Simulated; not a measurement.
# Sn (Fd-3m, 2 atoms in the cell) under uniaxial strain along [001]

Aim: how do the optical modes of Sn (Fd-3m, 2 atoms in the cell) shift and split under this strain?

Calculated with an electronic-structure code; DFT r2SCAN, scalar-relativistic, plane waves, PAW; PAW set soft_1.

The database entry behind the starting cell differs from later determinations by our own check (about 0.3 % short, nanocrystals), so it need not match the best structure at ambient conditions.

## 1. Set-up

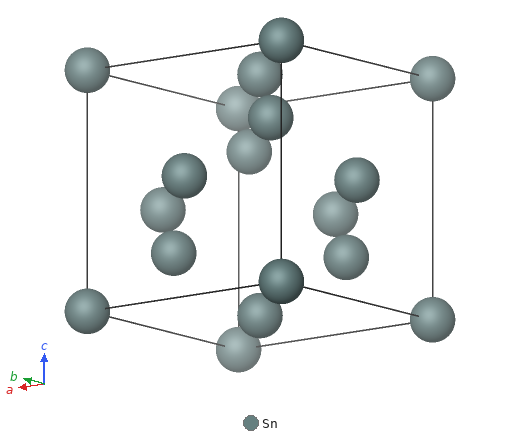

Start, viewed from a free direction; tin teal. This picture shows the conventional cell, with its axes. Some periodic images of atoms are drawn too.

## 2. Bringing the structure to rest

The cell and atoms are relaxed, since residual forces and stress would shift the frequencies.

input.yaml reads:

```yaml
crystal:
  lattice:
    - [0.0, 3.2333428, 3.2333428]
    - [3.2333428, 0.0, 3.2333428]
    - [3.2333428, 3.2333428, 0.0]
  atoms:
    - { symbol: Sn, position: [0.5, 0.5, 0.5] }
    - { symbol: Sn, position: [0.75, 0.75, 0.75] }
kpoints:
  mp_grid: { grid: [12, 12, 12] }
hamiltonian:
  xc: r2scan
  pseudopotentials: { kind: paw, paw: { folder: soft_1 } }
scf:
  occupations: { method: gaussian, width: 0.1 }
output:
  forces: true
  stress: true
  eigenvalues: true
relax:
  adjacent_minimum: "off"
  f_tol: 0.005
  max_steps: 80
  cell: { stress_tol: 0.05 }
```

Run with:

```
dft run input.yaml --threads 4 --pin off --max-ram 10240MiB --backend cpu --events-out ev --progress --plain --runs-dir out
```

Numbers of over 12 decimals in the logs are rounded to 6 here.

The program printed:

```text
Engine: dft, x86_64-unknown-linux-gnu
Pseudopotentials: kind: paw
Pseudopotential: Sn, paw, valence charge 14, recommended cutoff 500 eV (meta_gga), soft_1/Sn.paw
Functional definition: r2SCAN
  parameter k0 = 0.174
  parameter k1 = 0.065
  parameter a1 = 4.9479
  exchange = r2scan_x(k0 = k0, k1 = k1, a1 = a1)
  correlation = r2scan_c
Crystal: 2 atoms, lattice volume = 67.606 Å³
Basis set: ecut = 500 eV, 1759 PW (Γ), exchange–correlation on 144×144×144 points (64 copies of the dense FFT grid, shifted against one another)
Bands: 18, of which v1, the nominal top of the filled ones, is band 14 counted from 1 (13 counted from 0)
Symmetry: 48 space group operations
Space group: Fd-3m (ITA 227), of the structure as read, at distance tolerance 4.1e-5 Å
k-points: 72 of 1728
Non-local potential: Sn, projectors of the file, l = 0: 2, l = 1: 2, l = 2: 2, l = 3: 1
PAW form: soft (Blöchl's): semilocal exchange-correlation on the pseudo side does not see the compensation charge
PAW frozen core: Sn, regenerated for the run's functional (the file was generated under x = pbe(κ = 0.804, μ = 0.219515), c = pbe(β = 0.066725))
PAW one-centre angular grid: Sn, 590 points (default); XC on 160 Gauss nodes
Initial density: superposition of atomic densities (chi_scale 0.1, normalization cell)
Initial wavefunctions: pseudopotential atomic-orbital guess
Functional: x = r2scan, c = r2scan; τ floored in thin density (d = 2e-4 eV/Å³)
iter 1 solved again at ethr=1.20e-3 eV; its pass at ethr=3.10e-3 eV (dr2=3.35e-1 eV) is discarded
SCF iter   1: F=—  HF=-12077.314119 eV  |F-HF|=—  |Δ(HF+E_count)|=         —  Δρ=2.26e-2  dr2=3.37e-1  dr2_τ=4.93e-3  ethr=1.20e-3  ⟨swp⟩=1.0  Hψ=8937  notcnv=0
preconditioner: auto → Kerker (q_TF=auto, 2.356 Å⁻¹)  [metal: Δε(μ)=0.098 eV  Ē_g=20.987 eV  σ=0.100 eV  W_gap=0.44  n_scr=14 (ndim 8)  ℏωp=23.9 eV  f_vac=0.004  D(μ)=0.05/eV (n_scr^D=0)]
SCF iter   2: F=—  HF=-12077.363516 eV  |F-HF|=—  |Δ(HF+E_count)|=   4.94e-2  Δρ=1.55e-2  dr2=1.74e-1  dr2_τ=1.17e-3  ethr=1.20e-3  ⟨swp⟩=2.0  Hψ=1526  notcnv=0
preconditioner: auto → none  [insulator: Δε(μ)=0.140 eV  Ē_g=21.058 eV  σ=0.100 eV  W_gap=0.58  n_scr=14 (ndim 8)  ℏωp=23.9 eV  f_vac=0.008  D(μ)=0.04/eV (n_scr^D=0)  ε∞_Penn≈2.3]
SCF iter   3: F=—  HF=-12077.387297 eV  |F-HF|=—  |Δ(HF+E_count)|=   2.38e-2  Δρ=2.39e-3  dr2=4.35e-3  dr2_τ=5.78e-5  ethr=6.21e-4  ⟨swp⟩=2.8  Hψ=1844  notcnv=0
SCF iter   4: F=—  HF=-12077.387910 eV  |F-HF|=—  |Δ(HF+E_count)|=   6.13e-4  Δρ=5.19e-4  dr2=2.00e-4  dr2_τ=3.54e-6  ethr=1.55e-5  ⟨swp⟩=2.0  Hψ=2050  notcnv=0
SCF iter   5: F=—  HF=-12077.387995 eV  |F-HF|=—  |Δ(HF+E_count)|=   8.48e-5  Δρ=9.82e-5  dr2=4.94e-6  dr2_τ=1.59e-7  ethr=7.13e-7  ⟨swp⟩=2.0  Hψ=2306  notcnv=0
SCF iter   6: F=—  HF=-12077.387997 eV  |F-HF|=—  |Δ(HF+E_count)|=   1.89e-6  Δρ=1.61e-5  dr2=8.77e-8  dr2_τ=1.35e-9  ethr=3.57e-10  ⟨swp⟩=5.9  Hψ=7157  notcnv=0
SCF iter   7: F=-12077.387997 eV  HF=-12077.387997 eV  |F-HF|=1.93e-9  |Δ(HF+E_count)|=   1.05e-7  Δρ=2.33e-6  dr2=1.84e-9  dr2_τ=3.99e-11  ethr=3.13e-10  ⟨swp⟩=3.0  Hψ=4458  notcnv=0
SCF 1 converged in 7 iterations: F = -12077.387997 eV  dr2 = 1.84e-9
  greatest PAW one-centre occupation: 0.989 electrons in one spin orbital (limit 2), on the Sn atom at site 1 (counted from 0), in its partial waves of l = 2
relax step   1: F+E_penalty+E_count = -12077.38799701 eV  Δ(F+E_penalty+E_count) = +0.000e0 eV  max|allowed force component| = 2.313e-18 eV/Å  Δτ_max = 0.0000 Å  P = +2.242 GPa  Ω = 67.606 Å³  (7 SCF iters, dr2 threshold 1.00e-7 eV, accepted)
Crystal: 2 atoms, lattice volume = 73.119 Å³
Basis set: ecut = 500 eV, 1837 PW (Γ), exchange–correlation on 144×144×144 points (64 copies of the dense FFT grid, shifted against one another)
Initial density: handed on by an earlier stage of this run
Initial wavefunctions: those handed on with the density
iter 1 solved again at ethr=1.28e-5 eV; its pass at ethr=3.10e-3 eV (dr2=3.58e-3 eV) is discarded
SCF iter   1: F=—  HF=-12077.292847 eV  |F-HF|=—  |Δ(HF+E_count)|=         —  Δρ=1.59e-3  dr2=3.48e-3  dr2_τ=2.39e-2  ethr=1.28e-5  ⟨swp⟩=2.9  Hψ=9365  notcnv=0
preconditioner: auto → Kerker (q_TF=auto, 2.325 Å⁻¹)  [metal: Δε(μ)=0.129 eV  Ē_g=20.707 eV  σ=0.100 eV  W_gap=0.49  n_scr=14 (ndim 8)  ℏωp=23.0 eV  f_vac=0.128  D(μ)=0.09/eV (n_scr^D=0)]
SCF iter   2: F=—  HF=-12077.399761 eV  |F-HF|=—  |Δ(HF+E_count)|=   1.07e-1  Δρ=1.65e-3  dr2=2.85e-3  dr2_τ=8.34e-6  ethr=1.24e-5  ⟨swp⟩=2.6  Hψ=2635  notcnv=0
preconditioner: auto → none  [insulator: Δε(μ)=0.128 eV  Ē_g=20.699 eV  σ=0.100 eV  W_gap=0.57  n_scr=14 (ndim 8)  ℏωp=23.0 eV  f_vac=0.123  D(μ)=0.13/eV (n_scr^D=0)  ε∞_Penn≈2.2]
SCF iter   3: F=—  HF=-12077.400080 eV  |F-HF|=—  |Δ(HF+E_count)|=   3.20e-4  Δρ=7.33e-4  dr2=6.59e-4  dr2_τ=9.06e-6  ethr=1.02e-5  ⟨swp⟩=1.0  Hψ=1296  notcnv=0
SCF iter   4: F=—  HF=-12077.400214 eV  |F-HF|=—  |Δ(HF+E_count)|=   1.33e-4  Δρ=3.43e-4  dr2=5.89e-5  dr2_τ=8.61e-7  ethr=2.36e-6  ⟨swp⟩=2.0  Hψ=1586  notcnv=0
SCF iter   5: F=—  HF=-12077.400240 eV  |F-HF|=—  |Δ(HF+E_count)|=   2.65e-5  Δρ=2.52e-4  dr2=2.90e-5  dr2_τ=3.01e-7  ethr=2.10e-7  ⟨swp⟩=1.0  Hψ=1296  notcnv=0
SCF iter   6: F=—  HF=-12077.400253 eV  |F-HF|=—  |Δ(HF+E_count)|=   1.27e-5  Δρ=1.38e-4  dr2=8.87e-6  dr2_τ=1.08e-7  ethr=1.03e-7  ⟨swp⟩=1.0  Hψ=1296  notcnv=0
SCF iter   7: F=—  HF=-12077.400258 eV  |F-HF|=—  |Δ(HF+E_count)|=   5.44e-6  Δρ=6.61e-5  dr2=1.99e-6  dr2_τ=2.64e-8  ethr=3.17e-8  ⟨swp⟩=1.7  Hψ=1507  notcnv=0
SCF iter   8: F=-12077.400260 eV  HF=-12077.400260 eV  |F-HF|=2.05e-8  |Δ(HF+E_count)|=   1.64e-6  Δρ=7.36e-6  dr2=2.30e-8  dr2_τ=3.08e-10  ethr=7.14e-10  ⟨swp⟩=3.8  Hψ=5279  notcnv=0
SCF 2 converged in 8 iterations: F = -12077.400260 eV  dr2 = 2.30e-8
relax step   2: F+E_penalty+E_count = -12077.40025991 eV  Δ(F+E_penalty+E_count) = -1.226e-2 eV  max|allowed force component| = 6.072e-17 eV/Å  Δτ_max = 0.0000 Å  P = -1.252 GPa  Ω = 73.119 Å³  energy of the carried Pulay correction = -1.459e-4 eV  (8 SCF iters, dr2 threshold 2.00e-7 eV, accepted)
Crystal: 2 atoms, lattice volume = 71.043 Å³
Basis set: ecut = 500 eV, 1807 PW (Γ), exchange–correlation on 144×144×144 points (64 copies of the dense FFT grid, shifted against one another)
iter 1 solved again at ethr=1.57e-6 eV; its pass at ethr=3.10e-3 eV (dr2=4.38e-4 eV) is discarded
SCF iter   1: F=—  HF=-12077.397677 eV  |F-HF|=—  |Δ(HF+E_count)|=         —  Δρ=5.68e-4  dr2=4.25e-4  dr2_τ=3.02e-3  ethr=1.57e-6  ⟨swp⟩=2.6  Hψ=8690  notcnv=0
preconditioner: auto → none  [insulator: Δε(μ)=0.141 eV  Ē_g=20.822 eV  σ=0.100 eV  W_gap=0.56  n_scr=14 (ndim 8)  ℏωp=23.3 eV  f_vac=0.095  D(μ)=0.10/eV (n_scr^D=0)  ε∞_Penn≈2.3]
SCF iter   2: F=—  HF=-12077.409362 eV  |F-HF|=—  |Δ(HF+E_count)|=   1.17e-2  Δρ=4.80e-4  dr2=1.59e-4  dr2_τ=8.03e-7  ethr=1.52e-6  ⟨swp⟩=2.2  Hψ=2344  notcnv=0
SCF iter   3: F=—  HF=-12077.409434 eV  |F-HF|=—  |Δ(HF+E_count)|=   7.17e-5  Δρ=1.23e-4  dr2=1.15e-5  dr2_τ=7.16e-7  ethr=5.69e-7  ⟨swp⟩=2.0  Hψ=2306  notcnv=0
SCF iter   4: F=—  HF=-12077.409430 eV  |F-HF|=—  |Δ(HF+E_count)|=   3.59e-6  Δρ=4.35e-5  dr2=8.84e-7  dr2_τ=3.93e-8  ethr=4.09e-8  ⟨swp⟩=2.0  Hψ=2306  notcnv=0
SCF iter   5: F=-12077.409431 eV  HF=-12077.409431 eV  |F-HF|=3.19e-8  |Δ(HF+E_count)|=   3.87e-7  Δρ=1.30e-5  dr2=8.21e-8  dr2_τ=1.37e-9  ethr=7.14e-10  ⟨swp⟩=6.9  Hψ=6493  notcnv=0
SCF 3 converged in 5 iterations: F = -12077.409431 eV  dr2 = 8.21e-8
relax step   3: F+E_penalty+E_count = -12077.40943084 eV  Δ(F+E_penalty+E_count) = -9.171e-3 eV  max|allowed force component| = 4.626e-17 eV/Å  Δτ_max = 0.0000 Å  P = -0.122 GPa  Ω = 71.043 Å³  energy of the carried Pulay correction = -9.233e-5 eV  (5 SCF iters, dr2 threshold 2.00e-7 eV, accepted)
[...]
relax step   4: F+E_penalty+E_count = -12077.40951348 eV  Δ(F+E_penalty+E_count) = -8.265e-5 eV  max|allowed force component| = 2.949e-17 eV/Å  Δτ_max = 0.0000 Å  P = -0.002 GPa  Ω = 70.843 Å³  energy of the carried Pulay correction = -8.708e-5 eV  (4 SCF iters, dr2 threshold 3.71e-8 eV, accepted)
Initial wavefunctions: pseudopotential atomic-orbital guess (no wavefunctions were taken with the density)
iter 1 solved again at ethr=2.01e-7 eV; its pass at ethr=3.10e-3 eV (dr2=5.64e-5 eV) is discarded
SCF iter   1: F=—  HF=-12077.409495 eV  |F-HF|=—  |Δ(HF+E_count)|=         —  Δρ=9.62e-5  dr2=1.29e-7  dr2_τ=2.14e-8  ethr=2.01e-7  ⟨swp⟩=3.7  Hψ=11118  notcnv=0
preconditioner: auto → Kerker (q_TF=auto, 2.337 Å⁻¹)  [metal: Δε(μ)=0.140 eV  Ē_g=20.826 eV  σ=0.100 eV  W_gap=0.50  n_scr=14 (ndim 8)  ℏωp=23.3 eV  f_vac=0.101  D(μ)=0.08/eV (n_scr^D=0)]
SCF iter   2: F=—  HF=-12077.409575 eV  |F-HF|=—  |Δ(HF+E_count)|=   8.01e-5  Δρ=4.87e-5  dr2=3.44e-8  dr2_τ=3.70e-7  ethr=4.59e-10  ⟨swp⟩=2.2  Hψ=1975  notcnv=0
SCF iter   3: F=—  HF=-12077.409593 eV  |F-HF|=—  |Δ(HF+E_count)|=   1.78e-5  Δρ=1.19e-6  dr2=7.14e-10  dr2_τ=3.30e-11  ethr=1.23e-10  ⟨swp⟩=2.7  Hψ=2315  notcnv=0
SCF iter   4: F=—  HF=-12077.409593 eV  |F-HF|=—  |Δ(HF+E_count)|=   2.36e-8  Δρ=4.67e-7  dr2=2.31e-10  dr2_τ=2.12e-12  ethr=2.55e-12  ⟨swp⟩=3.0  Hψ=2418  notcnv=0
SCF iter   5: F=—  HF=-12077.409593 eV  |F-HF|=—  |Δ(HF+E_count)|=   1.75e-9  Δρ=2.14e-7  dr2=4.07e-11  dr2_τ=2.55e-12  ethr=1.00e-12  ⟨swp⟩=2.0  Hψ=1588  notcnv=0
SCF iter   6: F=-12077.409593 eV  HF=-12077.409593 eV  |F-HF|=1.82e-12  |Δ(HF+E_count)|=  8.19e-11  Δρ=5.69e-8  dr2=3.82e-12  dr2_τ=1.16e-13  ethr=1.00e-12  ⟨swp⟩=6.4  Hψ=5240  notcnv=0
SCF 5 converged in 6 iterations: F = -12077.409593 eV  dr2 = 3.82e-12
relax step   5: F+E_penalty+E_count = -12077.40959257 eV  Δ(F+E_penalty+E_count) = -7.908e-5 eV  max|allowed force component| = 6.187e-17 eV/Å  Δτ_max = 0.0000 Å  P = -0.003 GPa  Ω = 70.843 Å³  stress off target by 2.73e-3 GPa  SCF on the basis re-selected at this cell (its energy is not comparable with the rows above)  (6 SCF iters)
basis re-selected at this cell: Δ(F+E_penalty+E_count) = -7.908e-5 eV, ΔP = -0.001 GPa vs the last step (what re-selecting the basis moved, of the pressure what is left beyond the Pulay correction that the steps carried, after the strain that the cell walked since its last selection, with what the two solves' SCF thresholds leave and, on support functions, any second-order correction that the steps lacked; it is no m [...]
SCF converged after 6 iterations
Free energy (F): -12077.409593 eV
Harris-Foulkes:  -12077.409593 eV  (|F-HF|=1.82e-12)
Internal energy: -12077.409197 eV  (E = F + TS)
E sigma→0 (E₀):  -12077.409395 eV
Entropy (-TS):   -0.000396 eV (-0.198 meV/atom)
Fermi energy:    7.363165 eV
--- Per-component energies (eV) ---
  E_band       = -276.118383
  E_kinetic    = 334.079003
  E_local      = -2662.680922  (includes V_loc(G=0)·N_el)
  E_nonlocal   = 289.082296
  E_hartree    = 1295.190824
  E_xc         = -229.224448
  E_vxc        = -168.557534  (∫ρ·V_xc dr)
  E_paw        = -8790.671153  (= ΣΔE_a)
  E_vpaw       = -669.502703  (= ΣTr[D̂ρ^β])
  E_aug_tail   = 0.000194  (compensation charges beyond the density's cutoff)
  E_vtau       = 11.079524  (kinetic-family band-sum trace: ∫τ·v_τ [+ j·A + Jᵃ·Aᵃ] dr)
  E_ewald      = -2314.655635
  E_core_change = 1.470642  (= ΣΔE_core)
  E_smearing   = -0.000396  (= −TS)
  E_closure    = 0.000000  (closes the sum)
  Σ components = -12077.409593   (vs F -12077.409593, Δ=0.00e0)
--- Forces (eV/Å), atoms counted from 1 ---
  atom   1  Sn     0.00000000     0.00000000    -0.00000000
  atom   2  Sn     0.00000000    -0.00000000     0.00000000
  max |Σ_I F_I| component: 9.25e-17 eV/Å
--- Stress (GPa, compression-positive) ---
       -0.002733       0.000000      -0.000000
       -0.000000      -0.002733       0.000000
        0.000000       0.000000      -0.002733
  P = ⅓ Tr σ = -0.0027 GPa (-0.027 kbar)
--- Band table (eV; the first three rows and the last of 72) ---
  k-point 0: bands = [... 10 lower, -3.5213, 6.7418, 7.3679, 7.3679, 7.3679, 9.5811, 9.5811, 9.5811]
  k-point 1: bands = [... 10 lower, -3.4527, 5.7687, 7.2275, 7.2275, 7.8905, 9.7631, 9.7631, 9.8898]
  k-point 2: bands = [... 10 lower, -3.2500, 4.4651, 6.9244, 6.9244, 7.9649, 10.1543, 10.1543, 10.8207]
  k-point 71: bands = [... 10 lower, -0.3123, -0.3123, 4.2533, 4.2533, 10.9079, 10.9079, 11.5721, 11.5721]
--- Relaxed structure (4 steps of the walk, 4 accepted, 1 SCFs on fresh bases) ---
  F+E_penalty+E_count = -12077.40959257 eV   max|allowed force component| = 6.187e-17 eV/Å   (the final SCF, on the basis selected at the relaxed cell)
  cell:  # Å, volume = 70.8429 Å³
    - [0, 3.284144, 3.284144]
    - [3.284144, 0, 3.284144]
    - [3.284144, 3.284144, 0]
  atoms:
    - { symbol: Sn, position: [0.500000, 0.500000, 0.500000] }
    - { symbol: Sn, position: [0.750000, 0.750000, 0.750000] }
```

The job ended after 11 s (4 threads of AMD EPYC 7B13 (Zen 3), shared host; peak memory 0.7 GiB).

The steps of the relaxation:

| step | energy less that of the first step (eV) | largest force component (eV/Å) | pressure (GPa) | volume (Å³) |
| --- | --- | --- | --- | --- |
| 1 | 0.0000 | 0.0000 | 2.24 | 67.61 |
| 2 | -0.0123 | 0.0000 | -1.25 | 73.12 |
| 3 | -0.0214 | 0.0000 | -0.12 | 71.04 |
| 4 | -0.0215 | 0.0000 | 0.00 | 70.84 |
| 5* | -0.0216 | 0.0000 | 0.00 | 70.84 |

Relaxation steps marked * repeat the geometry before them on a plane-wave basis chosen anew for their cell, so energy and pressure can jump there.

The run keeps the 48 symmetry operations that it works with, so distortions that break them were not tested.

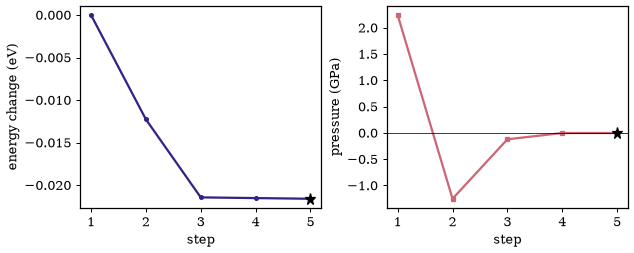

Energy and pressure along the relaxation. Stars mark steps on a basis chosen anew.

| conventional cell, symmetrised | before | after | change |
| --- | --- | --- | --- |
| a (Å) | 6.467 | 6.568 | +1.6 % |
| b (Å) | 6.467 | 6.568 | +1.6 % |
| c (Å) | 6.467 | 6.568 | +1.6 % |
| volume (Å³/atom) | 33.80 | 35.42 | +4.8 % |

Final coordinates:

```xyz
2
Lattice="0.0000 3.2841 3.2841 3.2841 0.0000 3.2841 3.2841 3.2841 0.0000" Properties=species:S:1:pos:R:3 pbc="T T T"
Sn    3.2841    3.2841    3.2841
Sn    4.9262    4.9262    4.9262
```

This step gave:

- pressure: -0.002733 GPa
- volume per atom: 35.42 Å³
- gap on the k-mesh: 0 eV

In this step the volume went from 33.80 to 35.42 Å³/atom.

## 3. Tight relaxation

At this level the gap closes at Γ, and partly filled states there would soften the modes. So, after a tight relaxation on a Γ-centred mesh that is not shown, the volume is relaxed again on 12×12×12 points shifted off Γ, the mesh of all runs that follow.

input.yaml, the sections that differ from step 2:

```yaml
crystal:
  lattice:
    - [0.0, 3.2837473525, 3.2837473525]
    - [3.2837473525, 0.0, 3.2837473525]
    - [3.2837473525, 3.2837473525, 0.0]
  atoms:
    - { symbol: Sn, position: [0.5, 0.5, 0.5] }
    - { symbol: Sn, position: [0.75, 0.75, 0.75] }
kpoints:
  mp_grid: { grid: [12, 12, 12], shift: [0.5, 0.5, 0.5] }
scf:
  occupations: { method: gaussian, width: 0.015 }
relax:
  adjacent_minimum: "off"
  f_tol: 0.001
  max_steps: 60
  cell: { stress_tol: 0.01, fix: [shape] }
# hamiltonian, output: as in step 2
```

The program printed:

```text
[...]
k-point 181: bands = [... 10 lower, -1.8206, 0.9141, 5.5281, 6.0639, 8.0447, 10.6304, 10.9203, 13.5768]
--- Relaxed structure (3 steps of the walk, 2 accepted, 1 SCFs on fresh bases) ---
[...]
cell:  # Å, volume = 70.8293 Å³
    - [0, 3.283934, 3.283934]
    - [3.283934, 0, 3.283934]
    - [3.283934, 3.283934, 0]
  atoms:
    - { symbol: Sn, position: [0.499964, 0.499964, 0.499964] }
    - { symbol: Sn, position: [0.750036, 0.750036, 0.750036] }
[key lines of the parts left out:]
SCF converged after 6 iterations
Free energy (F): -12077.410446 eV
Fermi energy:    7.385896 eV
P = ⅓ Tr σ = 0.0008 GPa (0.008 kbar)
```

Elapsed: 21 s, on 4 threads; peak memory 0.82 GiB.

Little changed from the start: no atom moved by 0.005 Å and no cell edge by 0.1 %.

Numbers from this step:

```
pressure          : 7.81e-4 GPa
volume per atom   : 35.41 Å³
gap on the k-mesh : 0.1084 eV
```

The largest force component left is 0.036 meV/Å and the pressure is 0.001 GPa, within the tolerances set. The cell now holds 35.41 Å³/atom.

## 4. Modes at rest

The force constants come from the linear response of the density to a displacement.

The modes at rest are the reference of the series.

input.yaml, the sections that differ from step 3:

```yaml
crystal:
  lattice:
    - [0.0, 3.2839339089, 3.2839339089]
    - [3.2839339089, 0.0, 3.2839339089]
    - [3.2839339089, 3.2839339089, 0.0]
  atoms:
    - { symbol: Sn, position: [0.4999641386, 0.4999641386, 0.4999641386] }
    - { symbol: Sn, position: [0.7500358614, 0.7500358614, 0.7500358614] }
output:
  eigenvalues: true
phonons:
  method: dfpt
# kpoints, hamiltonian, scf: as in step 3
# relax: removed
```

The program printed:

```text
[...]
Crystal: 2 atoms, lattice volume = 70.829 Å³
Basis set: ecut = 500 eV, 1807 PW (Γ), exchange–correlation on 180×180×180 points (125 copies of the dense FFT grid, shifted against one another)
Bands: 18, of which v1, the nominal top of the filled ones, is band 14 counted from 1 (13 counted from 0)
Symmetry: 12 space group operations
k-points: 468 of 1728 (irreducible under 2 space group operations, time reversal used)
[...]
SCF iter   9: F=-12077.410446 eV  HF=-12077.410446 eV  |F-HF|=3.64e-12  |Δ(HF+E_count)|=  9.09e-12  Δρ=2.16e-8  dr2=4.48e-13  dr2_τ=1.34e-14  ethr=1.00e-12  ⟨swp⟩=6.2  Hψ=38271  notcnv=0
SCF 1 converged in 9 iterations: F = -12077.410446 eV  dr2 = 4.48e-13
[...]
DFPT response loops at Γ: preconditioner auto → Resta (q_TF=auto, 2.337 Å⁻¹)  ε∞=23.5 (no band partly filled); β = 1.00, the filter's whole step (`scf.mixing.beta` (0.50) is not read by the response loops at its default; to damp them type it under 1.00, their step now; it binds the ground state too); Broyden in place of MSR1
SCF converged after 9 iterations
Free energy (F): -12077.410446 eV
[...]
Internal energy: -12077.410446 eV  (E = F + TS)
E sigma→0 (E₀):  -12077.410446 eV
Fermi energy:    7.385896 eV
[...]
--- Band table (eV; the first three rows and the last of 468) ---
  k-point 0: bands = [... 10 lower, -3.5031, 6.3807, 7.3310, 7.3310, 7.6279, 9.6336, 9.6336, 9.6523]
  k-point 1: bands = [... 10 lower, -3.4119, 5.4661, 6.9468, 7.2598, 8.0890, 9.7329, 9.8199, 10.2076]
  k-point 2: bands = [... 10 lower, -3.1876, 4.2180, 6.5718, 6.9833, 8.1191, 10.0851, 10.3033, 11.1071]
  k-point 467: bands = [... 10 lower, -1.8665, 0.9184, 5.9589, 6.1158, 7.6402, 10.6706, 10.7874, 13.3984]
--- Phonons (Γ-DFPT): 1 representative perturbation + reference, on 468 of 1728 k-points (Σ response iterations 8) ---
  k mesh reduced under 2 symmetry operations, with k and −k counted as one. Each operation leaves every solved perturbation unchanged. A smaller set is not considered because the functional reads the kinetic-energy density
  ASR residual: 5.950e-5 → 0.000e0 eV/Å²; symmetrization residual: 3.059e-12 eV/Å²
  ASR residual per site (eV/Å²): 5.95e-5 5.95e-5
  Γ frequencies (cm⁻¹): 0.00 0.00 0.00 191.10 191.10 191.38
  non-analytic LO–TO correction: not included (Born effective charges unavailable; polar crystals: no LO–TO splitting at Γ)
```

Wall time 71 s (4 threads); peak memory 3.3 GiB.

This step gave:

- sum-rule residual before enforcement: 5.95e-5 eV/Å²
- highest optical mode at the zone centre (no LO-TO term): 191.4 cm⁻¹
- lowest optical zone-centre mode: 191.1 cm⁻¹

Patterns of degenerate modes are one choice out of their space. Modes at Γ:

| mode | frequency (cm⁻¹) |
| --- | --- |
| 1 | 0.0 |
| 2 | 0.0 |
| 3 | 0.0 |
| 4 | 191.1 |
| 5 | 191.1 |
| 6 | 191.4 |

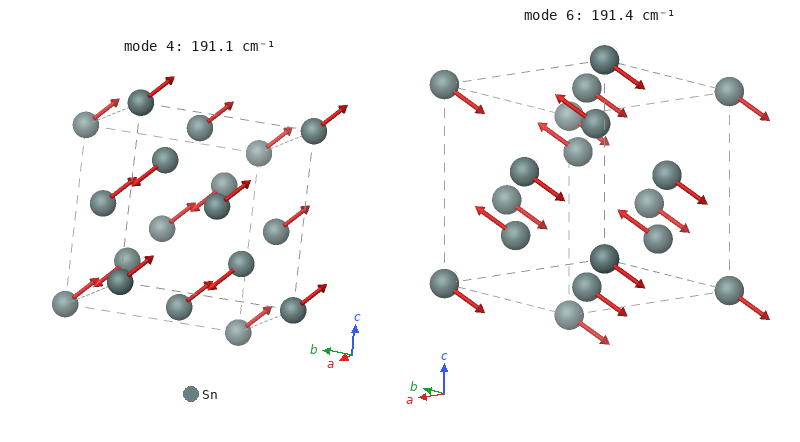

Displacement patterns of modes 4 and 6 at Γ; arrows are exaggerated. Some periodic images of atoms are drawn too.

Before it was imposed, the acoustic sum rule was missed by 5.9e-5 eV/Å². Small misses are needed for a sound result but don't prove that mesh and cutoff are converged. The lowest optical mode is real, 191 cm⁻¹.

[end of part 1 of 2]

[Logs are printed without paths, hosts, clocks, repeated set-up lines and the standing remarks that a program may print on its own settings, such as how far it seeks lower states.]

[Hosts, paths, dates, database ids (printed as entryN), source tags and the programs' standing remarks are cut or masked in the printed files.]
